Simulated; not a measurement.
# CdF₂: crystal structure

CdF₂ in the cubic space group Fm3̄m, a = 5.481 Å. This is the relaxed structure, by PBE.

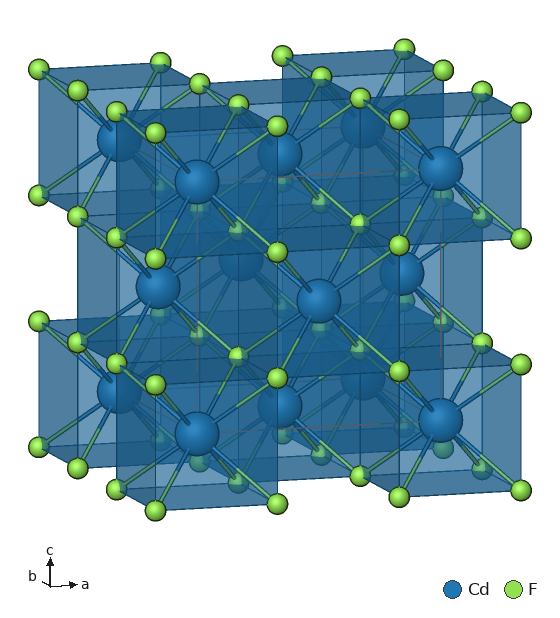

The Cd atoms sit inside the shaded polyhedra. Thin lines mark the conventional cell. Atoms beyond the cell are drawn where they complete the neighbours of those inside.

Around each Cd lie eight F, at the corners of a regular cube, 2.37 Å away. The CdF₈ cubes share edges with one another. Each F is bound to four Cd. Taken together, the bonds run through the whole crystal in three dimensions.

With 4 formula units in a cell of 164.7 Å³ the density is 6.07 g/cm³.

The run (cell relaxation, PBE, CdF2, 3 atoms, k-mesh 8×8×8, cutoff 420 eV) took 3.3 s on 4 threads of Arm Neoverse V2, shared host.
